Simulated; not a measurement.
# Preparing Li3As (P6_3/mmc) as a host crystal, part 3 of 3

Aim: the runs on the perfect crystal Li3As (P6_3/mmc) that a defect calculation needs first.

Plane-wave PAW DFT, LDA; relaxation of the host's cell and atoms; PAW set soft_1 (the session's first sound run).

So far. Step 3 (Dielectric tensors of the host): The principal values of the electronic dielectric tensor are 7.46, 7.46 and 7.66. The principal values of the static dielectric tensor are 11.25, 11.25 and 11.98.

**7. Defect free supercell relaxed from displaced atoms**

This step: plane-wave PAW DFT, LDA; relaxation of the defect-free supercell from random displacements, a test of the host's stability; PAW set soft_1.

Contents of pristine.rattled/input.yaml:

```yaml
crystal:
  lattice:
    - [6.3859307994, 3.6869188094, 0.0]
    - [-6.3859307504, 3.6869188944, 0.0]
    - [0.0, 0.0, 7.5979215061]
  atoms:
    - { symbol: Li, position: [0.0, 0.0, 0.25] }
    - { symbol: Li, position: [0.3333333333, 0.6666666667, 0.25] }
    - { symbol: Li, position: [0.6666666667, 0.3333333333, 0.25] }
    - { symbol: Li, position: [0.0, 0.0, 0.75] }
    - { symbol: Li, position: [0.3333333333, 0.6666666667, 0.75] }
    - { symbol: Li, position: [0.6666666667, 0.3333333333, 0.75] }
    - { symbol: Li, position: [0.0, 0.6666666667, 0.585206845] }
    - { symbol: Li, position: [0.3333333333, 0.3333333334, 0.585206845] }
    - { symbol: Li, position: [0.6666666667, 0.0, 0.585206845] }
    - { symbol: Li, position: [0.0, 0.3333333333, 0.085206845] }
    - { symbol: Li, position: [0.3333333333, 0.0, 0.085206845] }
    - { symbol: Li, position: [0.6666666667, 0.6666666666, 0.085206845] }
    - { symbol: Li, position: [0.0, 0.3333333333, 0.414793155] }
    - { symbol: Li, position: [0.3333333333, 0.0, 0.414793155] }
    - { symbol: Li, position: [0.6666666667, 0.6666666666, 0.414793155] }
    - { symbol: Li, position: [0.0, 0.6666666667, 0.914793155] }
    - { symbol: Li, position: [0.3333333333, 0.3333333334, 0.914793155] }
    - { symbol: Li, position: [0.6666666667, 0.0, 0.914793155] }
    - { symbol: As, position: [0.0, 0.6666666667, 0.25] }
    - { symbol: As, position: [0.3333333333, 0.3333333334, 0.25] }
    - { symbol: As, position: [0.6666666667, 0.0, 0.25] }
    - { symbol: As, position: [0.0, 0.3333333333, 0.75] }
    - { symbol: As, position: [0.3333333333, 0.0, 0.75] }
    - { symbol: As, position: [0.6666666667, 0.6666666666, 0.75] }
basis:
  ecutwfc: 420
  xc_grid: 2
hamiltonian:
  xc: lda
  pseudopotentials: { kind: paw, paw: { folder: soft_1 }, xc_functional: pbe }
kpoints:
  mp_grid: { grid: [1, 1, 1], shift: [0.25, 0.25, 0.25] }
scf:
  occupations: { method: fermi_dirac, width: 0.01 }
  max_iter: 80
output:
  forces: true
relax:
  f_tol: 0.01
  max_steps: 120
  random_displacement: { amplitude: 0.08, seed: 1227 }
checkpoint:
  write: "../pristine.rattled.run"
  compress: false
  write_wavefunctions: false
  write_every: 100000
```

Run with:

```bash
dft run input.yaml --threads 4 --pin off --max-ram 15073MiB --backend cpu --events-out ev --progress --plain --runs-dir out
```

Numbers of over 12 decimals in the logs are rounded to 6 here.

Log:

```text
[...]
Crystal: 24 atoms, lattice volume = 357.777 Å³
Basis set: ecut = 420 eV, 7021 PW (Γ), exchange–correlation on 100×100×108 points (8 copies of the dense FFT grid, shifted against one another)
Bands: 96, of which v1, the nominal top of the filled ones, is band 72 counted from 1 (71 counted from 0)
Symmetry: 1 space group operations
k-points: 1
[...]
SCF iter   1: F=—  HF=-32290.962410 eV  |F-HF|=—  |Δ(HF+E_count)|=         —  Δρ=2.86e-2  dr2=2.90e0  ethr=3.10e-3  ⟨swp⟩=6.0  Hψ=361  notcnv=0  defer=11
[...]
SCF iter   7: F=-32290.086614 eV  HF=-32290.086615 eV  |F-HF|=1.05e-6  |Δ(HF+E_count)|=   6.91e-6  Δρ=1.73e-5  dr2=1.94e-6  ethr=1.74e-9  ⟨swp⟩=3.0  Hψ=343  notcnv=0
SCF 1 converged in 7 iterations: F = -32290.086614 eV  dr2 = 1.94e-6
[...]
relax step   1: F+E_penalty+E_count = -32290.08661367 eV  Δ(F+E_penalty+E_count) = +0.000e0 eV  max|allowed force component| = 5.663e-1 eV/Å  Δτ_max = 0.0000 Å  (7 SCF iters, dr2 threshold 2.50e-6 eV, accepted)
[...]
relax step   2: F+E_penalty+E_count = -32290.32812546 eV  Δ(F+E_penalty+E_count) = -2.415e-1 eV  max|allowed force component| = 2.858e-1 eV/Å  Δτ_max = 0.1672 Å  (6 SCF iters, dr2 threshold 2.00e-5 eV, accepted)
relax step   3: F+E_penalty+E_count = -32290.39488237 eV  Δ(F+E_penalty+E_count) = -6.676e-2 eV  max|allowed force component| = 9.476e-2 eV/Å  Δτ_max = 0.0870 Å  (5 SCF iters, dr2 threshold 5.11e-6 eV, accepted)
relax step   4: F+E_penalty+E_count = -32290.33250393 eV  Δ(F+E_penalty+E_count) = +6.238e-2 eV  max|allowed force component| = 2.945e-1 eV/Å  Δτ_max = 0.0853 Å  (6 SCF iters, dr2 threshold 9.87e-7 eV, rejected (line search))
SCF iter   1: F=—  HF=-32290.426103 eV  |F-HF|=—  |Δ(HF+E_count)|=         —  Δρ=4.54e-3  dr2=1.64e-1  ethr=1.09e-3  ⟨swp⟩=4.0  Hψ=183  notcnv=0  defer=18
[...]
SCF iter   7: F=-32290.399104 eV  HF=-32290.399104 eV  |F-HF|=1.98e-9  |Δ(HF+E_count)|=   5.45e-9  Δρ=2.25e-6  dr2=2.44e-8  ethr=6.94e-11  ⟨swp⟩=4.0  Hψ=251  notcnv=0
SCF 5 converged in 7 iterations: F = -32290.399104 eV  dr2 = 2.44e-8
relax step   5: F+E_penalty+E_count = -32290.39910392 eV  Δ(F+E_penalty+E_count) = -4.222e-3 eV  max|allowed force component| = 5.128e-3 eV/Å  Δτ_max = 0.0192 Å  (7 SCF iters, accepted)
SCF converged after 7 iterations
Free energy (F): -32290.399104 eV
[...]
Internal energy: -32290.399104 eV  (E = F + TS)
E sigma→0 (E₀):  -32290.399104 eV
Fermi energy:    5.108901 eV
[...]
--- Forces (eV/Å), atoms counted from 1 ---
  atom   1  Li     0.00153807     0.00017711    -0.00075991
  atom   2  Li    -0.00137666    -0.00010161    -0.00208533
  atom   3  Li    -0.00063178     0.00054874    -0.00276671
  atom   4  Li    -0.00139695    -0.00157355     0.00176136
  atom   5  Li     0.00104910    -0.00264644     0.00030391
  atom   6  Li     0.00050507    -0.00123714    -0.00292328
  atom   7  Li    -0.00009374    -0.00008970     0.00311143
  atom   8  Li    -0.00230139     0.00163274     0.00170088
  atom   9  Li     0.00512684     0.00031776     0.00178987
  atom  10  Li     0.00121062    -0.00087201     0.00097870
  atom  11  Li     0.00029478     0.00150750    -0.00207216
  atom  12  Li    -0.00174533     0.00023512    -0.00027100
  atom  13  Li    -0.00188564     0.00119416    -0.00249125
  atom  14  Li     0.00022205    -0.00241967    -0.00246857
  atom  15  Li     0.00173104     0.00019926    -0.00117794
  atom  16  Li     0.00018474    -0.00061376    -0.00119768
  atom  17  Li     0.00015586    -0.00213461     0.00089438
  atom  18  Li    -0.00266065    -0.00032245     0.00260176
  atom  19  As    -0.00018654    -0.00050791    -0.00074949
  atom  20  As     0.00246811    -0.00077860    -0.00211742
  atom  21  As    -0.00306818    -0.00058147    -0.00047686
  atom  22  As     0.00031728     0.00132938     0.00270775
  atom  23  As    -0.00073884     0.00460025     0.00377021
  atom  24  As     0.00124433     0.00212361     0.00194373
  max |Σ_I F_I| component: 3.78e-5 eV/Å
--- Relaxed structure (5 steps of the walk, 4 accepted, 0 SCFs on fresh bases) ---
  F+E_penalty+E_count = -32290.39910392 eV   max|allowed force component| = 5.128e-3 eV/Å
  atoms:
    - { symbol: Li, position: [-0.005207, -0.004635, 0.251823] }
    - { symbol: Li, position: [0.328165, 0.662013, 0.252674] }
    - { symbol: Li, position: [0.661497, 0.328666, 0.253819] }
    - { symbol: Li, position: [0.005323, 0.005872, 0.743161] }
    - { symbol: Li, position: [0.338661, 0.672592, 0.743951] }
    - { symbol: Li, position: [0.671997, 0.339266, 0.745797] }
    - { symbol: Li, position: [-0.001301, 0.665693, 0.582849] }
    - { symbol: Li, position: [0.333254, 0.333226, 0.582993] }
    - { symbol: Li, position: [0.665492, 0.000449, 0.582947] }
    - { symbol: Li, position: [-0.002733, 0.331791, 0.087021] }
    - { symbol: Li, position: [0.331471, -0.001532, 0.087149] }
    - { symbol: Li, position: [0.664088, 0.664128, 0.087125] }
    - { symbol: Li, position: [0.001274, 0.334386, 0.413849] }
    - { symbol: Li, position: [0.333667, 0.001156, 0.413854] }
    - { symbol: Li, position: [0.667711, 0.668817, 0.413875] }
    - { symbol: Li, position: [0.003068, 0.670524, 0.909696] }
    - { symbol: Li, position: [0.335290, 0.336302, 0.909726] }
    - { symbol: Li, position: [0.669503, 0.002547, 0.909644] }
    - { symbol: As, position: [-0.005176, 0.662026, 0.246195] }
    - { symbol: As, position: [0.328182, 0.328754, 0.246205] }
    - { symbol: As, position: [0.661533, -0.004648, 0.246172] }
    - { symbol: As, position: [0.005267, 0.339171, 0.750547] }
    - { symbol: As, position: [0.338526, 0.005759, 0.750623] }
    - { symbol: As, position: [0.671912, 0.672526, 0.750575] }
```

Wall time 7.6 s (4 threads of Arm Neoverse V1, shared host); peak memory 0.48 GiB; 25 s of CPU time.

Step by step:

```
step  energy less that of the first step (eV)  largest force component (eV/Å)
   1                                   0.0000                          0.5663
   2                                  -0.2415                          0.2858
   3                                  -0.3083                          0.0948
   4                                  -0.2459                          0.2945
   5                                  -0.3125                          0.0051
```

Relaxation step 4 was tried and not accepted.

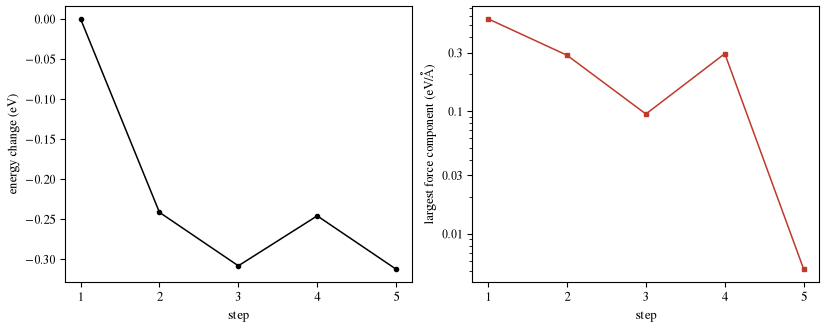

Energy and largest force along the relaxation.

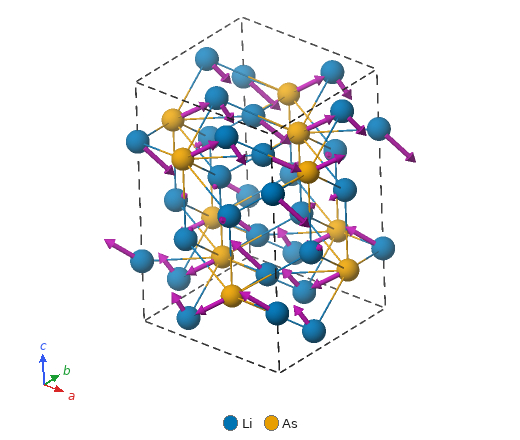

Displacements in the relaxation from the typed sites, exaggerated, the mean shift taken out; the longest in the cell stands for 0.06 Å. Some periodic images of atoms are drawn too.

The atoms that moved most (Å, from the sites as typed, ahead of the random displacement, the mean shift of all atoms taken out):

```
atom     dx      dy      dz  length
 Li3  0.000  -0.039   0.041   0.056
 Li4  0.000   0.039  -0.040   0.056
 Li5  0.000   0.039  -0.034   0.052
 Li2  0.000  -0.039   0.032   0.050
 Li1  0.000  -0.039   0.026   0.047
 Li6  0.000   0.039  -0.020   0.044
As19  0.000  -0.039  -0.017   0.042
As21  0.000  -0.039  -0.017   0.042
```

The relaxed structure:

```xyz
24
Lattice="6.3859 3.6869 0.0000 -6.3859 3.6869 0.0000 0.0000 0.0000 7.5979" Properties=species:S:1:pos:R:3 pbc="T T T"
Li   -0.0037   -0.0363    1.9133
Li   -2.1319    3.6507    1.9198
Li    2.1254    3.6507    1.9285
Li   -0.0035    0.0413    5.6465
Li   -2.1325    3.7284    5.6525
Li    2.1248    3.7284    5.6665
Li   -4.2594    2.4496    4.4284
Li    0.0002    2.4573    4.4295
Li    4.2469    2.4553    4.4292
Li   -2.1362    1.2132    0.6612
Li    2.1265    1.2165    0.6622
Li   -0.0003    4.8970    0.6620
Li   -2.1272    1.2376    3.1444
Li    2.1234    1.2345    3.1444
Li   -0.0071    4.9277    3.1446
Li   -4.2623    2.4835    6.9118
Li   -0.0065    2.4761    6.9120
Li    4.2591    2.4778    6.9114
As   -4.2607    2.4217    1.8706
As   -0.0036    2.4221    1.8706
As    4.2542    2.4219    1.8704
As   -2.1323    1.2699    5.7026
As    2.1250    1.2694    5.7032
As   -0.0039    4.9568    5.7028
```

The relaxation ends 13 meV an atom lower than the displaced start, with a largest force component of 0.0051 eV/Å.

**8. Results**

```
primitive cell vectors, lengths                                      : 4.257, 4.257, 7.598 Å
electronic dielectric constant                                       : principal values (7.46, 7.46, 7.66)
static dielectric constant                                           : principal values (11.25, 11.25, 11.98)
gap on the k-mesh of the response run (PBEsol)                       : 0.69 eV
supercell relaxed in its symmetry less the displaced and relaxed one : 0.000 eV
energy an atom at one point at (¼, ¼, ¼) less that on the dense mesh : -0.015 eV
```

**Reading.** Step 6: From the first step to the last the energy fell by 0.029 eV, and the largest move was 0.05 Å (Li2 and 5 other atoms alike). Judged within 0.08 Å, the space group went from P6_3/mmc to C2/m. Step 7: The energy fell by 0.312 eV from the randomly displaced start; against the sites as typed, Li3 ends farthest off, by 0.06 Å, once the mean shift is taken out. The displaced cell ends within 0.01 eV of the symmetric one relaxed in its symmetry; both have left the space group of the host as typed, so the structure that they share lies below it at these k-points. The k-mesh can miss the band edges, so this gap is an upper bound at this level. All at zero temperature.

[Logs are printed without paths, hosts, clocks, repeated set-up lines and the standing remarks that a program may print on its own settings, such as how far it seeks lower states.]

[Hosts, paths, dates, database ids (printed as entryN), source tags and the programs' standing remarks are cut or masked in the printed files.]

[Runs of the host that timed out are not shown.]

[For some hosts the program warned that the k-mesh of the response run may be too coarse for force constants and the static dielectric constant; such warnings are not always shown.]

[The program warned that the k-mesh of a response run behind this text may be too coarse: force constants, and the static dielectric constant and all else formed from them, are not shown converged.]
